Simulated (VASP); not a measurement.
# NbCrP: structure and properties in VASP, part 2 of 5

How well does r2SCAN reproduce what experiment finds for NbCrP? The cell is relaxed first, and properties follow on it. The start is a computed cell from the Materials Project.

VASP 6.6.1; r2SCAN, spin-polarised from a ferromagnetic start; plane waves and PAW (Nb_sv, Cr_pv, P).

Still holding for the runs below: The magnetic state follows from one typed start and may not be the lowest. The k-mesh is coarse for a metal.

So far: Starting point; Relaxing cell and atoms (r2SCAN).

**2. Relaxing cell and atoms (r2SCAN) (continued)**

The steps of the relaxation:

```csv
step,energy less that of the first step (eV),largest force (eV/Å),pressure (GPa),volume (Å³)
1,0.0000,0.0893,-2.20,165.03
2,0.0184,0.0535,3.78,160.56
3,-0.0129,0.0520,0.05,163.25
4,-0.0134,0.0182,0.03,163.29
5,-0.0134,0.0203,-0.05,163.30
6,-0.0134,0.0199,0.02,163.30
7,-0.0135,0.0154,-0.02,163.35
8,-0.0135,0.0129,-0.08,163.40
9,-0.0136,0.0037,0.06,163.26
```

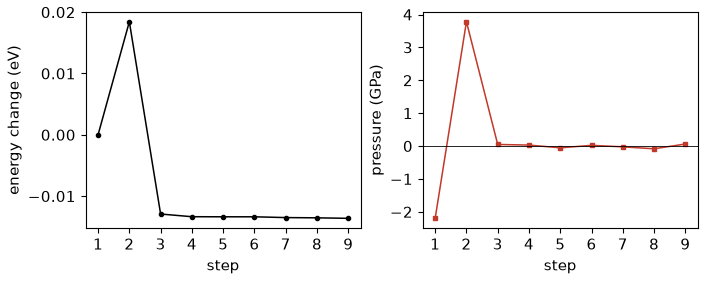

Energy and pressure along the relaxation.

```csv
"conventional cell, symmetrised",before,after,change
a (Å),6.288,6.266,-0.4 %
b (Å),3.536,3.522,-0.4 %
c (Å),7.421,7.397,-0.3 %
volume (Å³/atom),13.75,13.61,-1.1 %
```

The relaxed structure:

```xyz
12
Lattice="6.2658 0.0000 0.0000 0.0000 3.5224 0.0000 0.0000 0.0000 7.3974" Properties=species:S:1:pos:R:3 pbc="T T T"
Nb    3.3255    0.8806    6.1170
Nb    0.1927    0.8806    4.9791
Nb    6.0731    2.6418    2.4183
Nb    2.9402    2.6418    1.2804
Cr    2.2370    2.6418    4.1606
Cr    0.8959    0.8806    0.4619
Cr    5.3698    2.6418    6.9355
Cr    4.0288    0.8806    3.2368
P     1.6845    0.8806    2.7406
P     4.8174    0.8806    0.9581
P     4.5813    2.6418    4.6568
P     1.4484    2.6418    6.4393
```

This step gave:

- electrons: 120
- bands: 87
- irreducible k-points: 24
- symmetry operations: 8
- free energy (TOTEN): -204.6486 eV
- energy at zero smearing: -204.6458 eV
- Fermi energy: 12.14 eV
- pressure: 0.06217 GPa
- moment of the cell, from the last line of the log: 7.604 μB
- metallic: yes
- SCF cycles over all ionic steps: 78

Spin moment in the PAW sphere by atom:

```csv
atom,spin moment in the PAW sphere (μB)
Nb1,-0.09
Nb2,-0.09
Nb3,-0.09
Nb4,-0.09
Cr5,1.99
Cr6,1.99
Cr7,1.99
Cr8,1.99
P9,-0.05
P10,-0.05
P11,-0.05
P12,-0.05
```

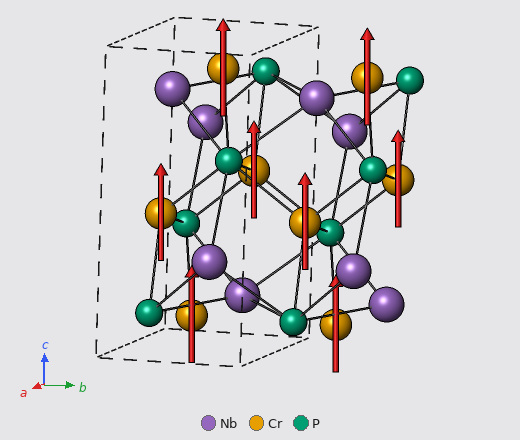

Spin moment in the PAW sphere as arrows, the longest 1.99 μB. Up and down stand for the sign. Arrows give size and sign along the axis of quantisation, drawn up and down the page. 1×2×1 cells are drawn.

It ends with a largest force of 0.004 eV/Å and a pressure of 0.06 GPa.

**3. Second relaxation**

A relaxation keeps the plane waves of the cell it began with, so it is repeated from the new cell, on a basis made for it.

Input file INCAR:

```
SYSTEM = NbCrP
PREC = Accurate
ENCUT = 400
EDIFF = 1E-06
NELM = 100
ISMEAR = 0
SIGMA = 0.05
LREAL = .FALSE.
ALGO = Normal
METAGGA = R2SCAN
LASPH = .TRUE.
NBANDS = 87
ISPIN = 2
MAGMOM = 0 0 0 0 3 3 3 3 0 0 0 0
LMAXMIX = 4
LORBIT = 11
LWAVE = .FALSE.
LCHARG = .FALSE.
KPAR = 8
IBRION = 2
NSW = 60
ISIF = 3
EDIFFG = -0.01
```

Input file POSCAR:

```
NbCrP
1.0
    6.2657720832      0.0000000000      0.0000000000
    0.0000000000      3.5223933373      0.0000000000
    0.0000000000      0.0000000000      7.3974006555
Nb Cr P
4 4 4
Direct
    0.5307473135      0.2500000000      0.8269098916
    0.0307473135      0.2500000000      0.6730901084
    0.9692526865      0.7500000000      0.3269098816
    0.4692526865      0.7500000000      0.1730901184
    0.3570116080      0.7500000000      0.5624390798
    0.1429883920      0.2500000000      0.0624390798
    0.8570116080      0.7500000000      0.9375609202
    0.6429883920      0.2500000000      0.4375609202
    0.2688433390      0.2500000000      0.3704867947
    0.7688433390      0.2500000000      0.1295132053
    0.7311566610      0.7500000000      0.6295132053
    0.2311566610      0.7500000000      0.8704867947
```

Input file KPOINTS:

```
Automatic mesh
0
Gamma
4 6 3
0 0 0
```

The projector-augmented-wave data sets are Nb_sv, Cr_pv and P (PBE family, release 64).

Started as:

```
mpirun -np 8 vasp_std
```

The program printed:

```text
[banner, memory and clock lines left out]
running    8 mpi-ranks, on    1 nodes
 distrk:  each k-point on    1 cores,    8 groups
 distr:  one band on    1 cores,    1 groups

 POSCAR found type information on POSCAR NbCrP
 POSCAR found :  3 types and      12 ions
 [... a notice as in an earlier step ...]

 [... a notice as in an earlier step ...]

 LDA part: xc-table for (None), standard interpolation
 POSCAR, INCAR and KPOINTS ok, starting setup
 FFT: planning ... GRIDC
 FFT: planning ... GRID_SOFT
 FFT: planning ... GRID
 WAVECAR not read
 entering main loop
       N       E                     dE             d eps       ncg     rms          rms(c)
DAV:   1     0.130356052373E+04    0.13036E+04   -0.54878E+04  8464   0.129E+03
DAV:   2    -0.112456138533E+03   -0.14160E+04   -0.13540E+04  8352   0.495E+02
DAV:   3    -0.235198458241E+03   -0.12274E+03   -0.11427E+03 12016   0.136E+02
DAV:   4    -0.248015430674E+03   -0.12817E+02   -0.12471E+02 13296   0.356E+01
DAV:   5    -0.248935461125E+03   -0.92003E+00   -0.91108E+00 13801   0.822E+00    0.438E+01
DAV:   6    -0.213951407724E+03    0.34984E+02   -0.86351E+01  9541   0.552E+01    0.359E+01
DAV:   7    -0.206382776151E+03    0.75686E+01   -0.50558E+01 10007   0.491E+01    0.193E+01
DAV:   8    -0.204129969354E+03    0.22528E+01   -0.86849E+00  9961   0.146E+01    0.688E+00
DAV:   9    -0.204546814896E+03   -0.41685E+00   -0.18815E+00 12003   0.499E+00    0.451E+00
DAV:  10    -0.204606927209E+03   -0.60112E-01   -0.52167E-01 10698   0.293E+00    0.199E+00
DAV:  11    -0.204635689534E+03   -0.28762E-01   -0.92554E-02 11900   0.134E+00    0.130E+00
DAV:  12    -0.204640649848E+03   -0.49603E-02   -0.17664E-02 11726   0.460E-01    0.829E-01
DAV:  13    -0.204641265836E+03   -0.61599E-03   -0.41033E-03 12120   0.219E-01    0.384E-01
DAV:  14    -0.204641571338E+03   -0.30550E-03   -0.70024E-04 11713   0.111E-01    0.130E-01
DAV:  15    -0.204641661111E+03   -0.89773E-04   -0.43236E-04 11032   0.780E-02    0.508E-02
DAV:  16    -0.204641666367E+03   -0.52564E-05   -0.51577E-05 12872   0.282E-02    0.248E-02
DAV:  17    -0.204641650020E+03    0.16348E-04   -0.60658E-06  9920   0.937E-03    0.109E-02
DAV:  18    -0.204641653490E+03   -0.34698E-05   -0.10110E-06  6545   0.513E-03    0.433E-03
DAV:  19    -0.204641653015E+03    0.47467E-06   -0.26980E-07  6272   0.292E-03
   1 F= -.20464165E+03 E0= -.20463889E+03  d E =-.204642E+03  mag=     7.6044
 curvature:   0.00 expect dE= 0.000E+00 dE for cont linesearch  0.000E+00
 trial: gam= 0.00000 g(F)=  0.546E-05 g(S)=  0.657E-04 ort = 0.000E+00 (trialstep = 0.100E+01)
 search vector abs. value=  0.712E-04
 reached required accuracy - stopping structural energy minimisation
```

Wall time 4.2 min (8 MPI ranks of AMD EPYC 7R43, shared host); peak memory 3.6 GiB.

Parts of OUTCAR (step 3):

```text
  LATTYP: Found a simple orthorhombic cell.
 ALAT       =     3.5223933373
 B/A-ratio  =     1.7788394092
 C/A-ratio  =     2.1001063615

 Found     24 irreducible k-points:

   ENCUT  =  400.0 eV  29.40 Ry    5.42 a.u.  10.22  5.74 12.06*2*pi/ulx,y,z

   NELECT =     120.0000    total number of electrons

 E-fermi :  12.1361

 spin component 1
 k-point     1 :       0.0000    0.0000    0.0000
  band No.  band energies     occupation
    ...
     59      11.1834      1.00000
     60      11.4188      1.00000
     61      11.5279      1.00000
     62      11.6007      1.00000
     63      11.8839      1.00000
     64      12.3376      0.00000
     65      12.5019      0.00000
     66      12.7700      0.00000
     67      12.9667      0.00000
     68      13.0409      0.00000
    ...

 k-point     2 :       0.2500    0.0000    0.0000
  band No.  band energies     occupation
    ...
     60      11.4736      1.00000
     61      11.6020      1.00000
     62      11.6318      1.00000
     63      12.0295      0.99872
     64      12.1176      0.70042
     65      12.2828      0.00002
     66      12.8059      0.00000
     67      12.9905      0.00000
     68      12.9948      0.00000
     69      13.5812      0.00000
    ...

 k-point     3 :       0.5000    0.0000    0.0000
  band No.  band energies     occupation
    ...
     60      11.4503      1.00000
     61      11.5167      1.00000
     62      11.5167      1.00000
     63      11.8482      1.00000
     64      11.8482      1.00000
     65      12.4981      0.00000
     66      12.4981      0.00000
     67      12.7971      0.00000
     68      12.7971      0.00000
     69      13.9961      0.00000
    ...

 k-point     4 :       0.0000    0.1667    0.0000
  band No.  band energies     occupation
    ...
     59      11.0853      1.00000
     60      11.5109      1.00000
     61      11.7152      1.00000
     62      11.7467      1.00000
     63      11.8087      1.00000
     64      12.3282      0.00000
     65      12.5063      0.00000
     66      12.9004      0.00000
     67      12.9112      0.00000
     68      13.2102      0.00000
    ...

  Total        0.0780205      0.1010312      0.0074438     -0.0000000      0.0000000      0.0000000
  in kB        0.7656459      0.9914584      0.0730491     -0.0000000      0.0000000      0.0000000
  external PRESSURE =       0.6100511 kB  Pullay stress =       0.0000000 kB

  energy-cutoff  :      400.00
  volume of cell :      163.26
      direct lattice vectors                 reciprocal lattice vectors
     6.265772083  0.000000000  0.000000000     0.159597251  0.000000000  0.000000000
     0.000000000  3.522393337  0.000000000     0.000000000  0.283897880  0.000000000
     0.000000000  0.000000000  7.397400656     0.000000000  0.000000000  0.135182620

 POSITION                                       TOTAL-FORCE (eV/Angst)
 -----------------------------------------------------------------------------------
      3.32554      0.88060      6.11698         0.000892     -0.000000     -0.003541
      0.19266      0.88060      4.97912         0.000892     -0.000000      0.003541
      6.07312      2.64180      2.41828        -0.000892     -0.000000     -0.003541
      2.94023      2.64180      1.28042        -0.000892      0.000000      0.003541
      2.23695      2.64180      4.16059        -0.003153      0.000000      0.000817
      0.89593      0.88060      0.46189         0.003153      0.000000      0.000817
      5.36984      2.64180      6.93551        -0.003153      0.000000     -0.000817
      4.02882      0.88060      3.23681         0.003153     -0.000000     -0.000817
      1.68451      0.88060      2.74064        -0.001883     -0.000000     -0.000907
      4.81740      0.88060      0.95806        -0.001883     -0.000000      0.000907
      4.58126      2.64180      4.65676         0.001883     -0.000000      0.000907
      1.44837      2.64180      6.43934         0.001883      0.000000     -0.000907
 -----------------------------------------------------------------------------------
    total drift:                                0.000240      0.000000     -0.000184

  FREE ENERGIE OF THE ION-ELECTRON SYSTEM (eV)
  ---------------------------------------------------
  free  energy   TOTEN  =      -204.6416530149 eV

  energy  without entropy=     -204.6361177064  energy(sigma->0) =     -204.63888536

 total charge
# of ion       s       p       d       tot
------------------------------------------
    1        2.151   6.028   2.466  10.645
    2        2.151   6.028   2.466  10.645
    3        2.151   6.028   2.466  10.645
    4        2.151   6.028   2.466  10.645
    5        0.451   6.377   4.322  11.150
    6        0.451   6.377   4.322  11.150
    7        0.451   6.377   4.322  11.150
    8        0.451   6.377   4.322  11.150
    9        0.986   1.551   0.000   2.537
   10        0.986   1.551   0.000   2.537
   11        0.986   1.551   0.000   2.537
   12        0.986   1.551   0.000   2.537
--------------------------------------------------
tot         14.354  55.824  27.151  97.328

[... 7 parts as in an earlier step ...]

[... 10 further parts left out ...]
```

Little changed from the start: no atom moved by 0.005 Å and no cell edge by 0.1 %.

This step gave:

```
free energy (TOTEN)             : -204.6417 eV
energy at zero smearing         : -204.6389 eV
pressure                        : 0.06101 GPa
SCF cycles over all ionic steps : 19
```

It ends with a largest force of 0.004 eV/Å and a pressure of 0.06 GPa. The volume moved by under 0.01 %: the run met its threshold at the first step.

[end of part 2 of 5]

[Lines on the potential files, build, host, timing and source positions are cut from VASP's logs without a mark.]

[Logs are printed without paths, hosts, clocks, repeated set-up lines and the standing remarks that a program may print on its own settings, such as how far it seeks lower states.]

[Hosts, paths, dates, database ids (printed as entryN), source tags and the programs' standing remarks are cut or masked in the printed files.]

[A measured line is paired with the nearest computed mode of its activity, which favours agreement.]

[In band tables of VASP the shares of atoms and orbitals are scaled to a sum of 1 inside the atoms' spheres.]
